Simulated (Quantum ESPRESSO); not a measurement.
# Electron bands of Al₂Pt

Al₂Pt, cubic, space group Fm3̄m (No. 225), with a = 5.910 Å. The bands below were computed with LDA in Quantum ESPRESSO (a plane-wave cutoff of 544 eV and 12 × 12 × 12 k-points). Zero is the Fermi level.

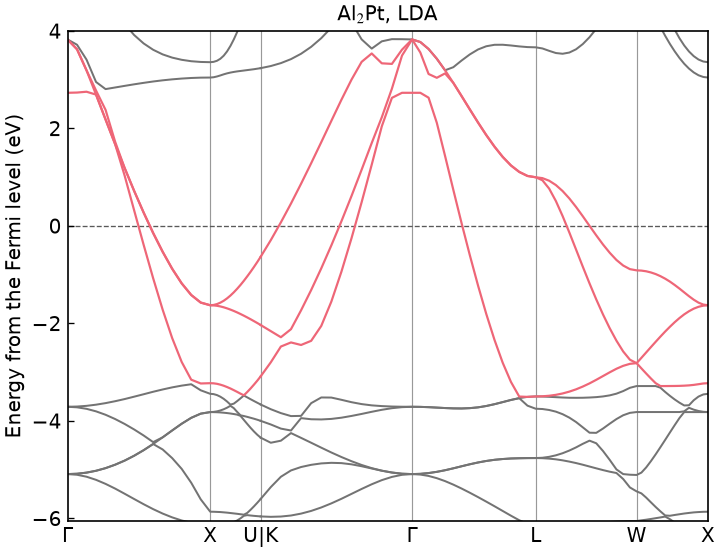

Three bands cross the Fermi level on these lines, so there is no gap. The lowest of them runs from −3.51 eV between L and Γ (about 7 % of the way from L) to 2.75 eV between Γ and X (about 13 % of the way from Γ). Another, higher up, runs from −2.81 eV at W to 3.83 eV at Γ. No spin–orbit coupling is included, which for Pt changes the bands noticeably.

Measured cost of this study's runs, whether or not they are used above (Quantum ESPRESSO's pw.x, LDA, Al2Pt, 3 atoms, cutoff 544.2 eV), all on 4 MPI ranks of Arm Neoverse V1, shared host:

| run | k-mesh | wall time |
| --- | --- | --- |
| SCF | 12×12×12 | 7.7 s |
| bands at fixed density | – | 6.9 s |

Each time is that of one step. Some steps read the files of earlier runs, which need not all be listed here.

[This study's Quantum ESPRESSO runs used version 7.5.]
